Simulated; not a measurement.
**Single-point calculation of C2H7GaS**

The run: single-point calculation of C2H7GaS, multiplicity 9. Method and program: UKS B2GP-PLYP/STO-3G.

Some settings of this run were made unusual or wrong on purpose. The geometry comes from this level: PBE0-D4/def2-TZVP.

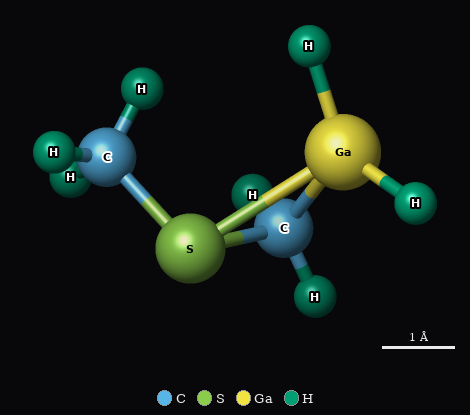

The structure as given in the input (ball-and-stick view, seen at a tilt). Sticks mark near contacts. Bond lengths as drawn: C–Ga 1.98 Å, C–H 1.09 Å, C–S 1.80 to 1.83 Å, Ga–H 1.56 to 1.57 Å and Ga–S 2.54 Å.

**Outcome**

```tsv
quantity	value
outcome	converged
total energy	−64589.9810 eV
mean-field energy	−64588.6976 eV
⟨S²⟩	20.011
hardware	4 threads of Intel Xeon, 15 GiB of memory available, shared host
wall time	1.4 s (CPU time 4.6 s)
peak memory	0.48 GiB
```

This input holds a deliberate fault: spin. The run converged all the same; its numbers are those of the faulty input and shouldn't be used.

**Input file**
```yaml
crystal:
  periodic: [false, false, false]
  atoms:
    - {symbol: C, position_ang: [0.003852, 1.693980, -0.081037]}
    - {symbol: S, position_ang: [0.144904, 0.388748, 1.147745]}
    - {symbol: C, position_ang: [-0.897710, -0.909476, 0.377213]}
    - {symbol: Ga, position_ang: [0.837379, -1.572516, -0.306293]}
    - {symbol: H, position_ang: [0.749077, 2.451807, 0.160436]}
    - {symbol: H, position_ang: [-0.992255, 2.136116, -0.036662]}
    - {symbol: H, position_ang: [0.199488, 1.304551, -1.080194]}
    - {symbol: H, position_ang: [-1.638698, -0.449907, -0.272611]}
    - {symbol: H, position_ang: [-1.381148, -1.470303, 1.173990]}
    - {symbol: H, position_ang: [1.382216, -0.928895, -1.626061]}
    - {symbol: H, position_ang: [1.592905, -2.644094, 0.543463]}
basis:
  gaussian: {orbitals: STO-3G, fitting: {mean_field: def2-universal-jkfit}, nuclear_model: gaussian}
magnetization: {spin_polarized: true, initial_magnetization: 8}
hamiltonian: {xc: {name: B2GP-PLYP}}
scf: {lower_state_search: off}
```

Launch command:
```bash
dft run in.yaml --threads 4 --pin off --events-out ev --progress --plain --max-ram 10444MiB
```

**The program's output**
```
Functional definition: B2GP-PLYP
  name "B2GP-PLYP"
  cite "Karton, Tarnopolsky, Lamère, Schatz & Martin, J. Phys. Chem. A 112, 12868 (2008) doi:10.1021/jp801805p"
  cite "Becke, Phys. Rev. A 38, 3098 (1988) doi:10.1103/PhysRevA.38.3098"
  cite "Lee, Yang & Parr, Phys. Rev. B 37, 785 (1988) doi:10.1103/PhysRevB.37.785"
  parameter a = 0.65
  parameter c = 0.36
  exchange = (1 - a)*b88_x + a*exact_x
  correlation = (1 - c)*lyp_c + c*(mp2_os + mp2_ss)
these checks for a lower state are left out or cut short: stability, starts, cluster_reference, orbital_swaps, neighbouring_geometries, increment
670 factors; integrals over basis functions are off by at most 1.6e-2 eV
mean field evaluation 1: about -64426.2614 eV, gradient 1.3e2 eV
mean field evaluation 2: about -64426.2612 eV, gradient 1.3e2 eV
mean field evaluation 4: about -63854.2970 eV, gradient 1.5e2 eV
mean field evaluation 8: about -64580.0229 eV, gradient 2.2e1 eV
mean field evaluation 16: about -64587.5758 eV, gradient 2.0e0 eV
mean field evaluation 32: about -64588.6975 eV, gradient 2.8e-4 eV
mean field -64588.69750419 eV, -2373.5908534874 hartree, gradient 5.3e-6 eV, S^2 20.010890; 0 other end points of the search recorded, 0 dependent functions left out
16 core orbitals not correlated: weight in the atoms' cores, before any rotation towards them, 0.999 or more for the frozen orbitals, at most 0.000 for the correlated occupied ones
reference -64588.69760039 eV, -2373.5908570226 hartree; 21, 13 occupied and 7, 15 virtual orbitals, 670 factors
second order -3.56496791 eV of doubles, -0.00000000 eV of singles
Total energy: -64589.98098884 eV, -2373.6380206781 hartree
Checks for a lower state left out: stability, starts, cluster_reference, orbital_swaps, neighbouring_geometries, increment
```
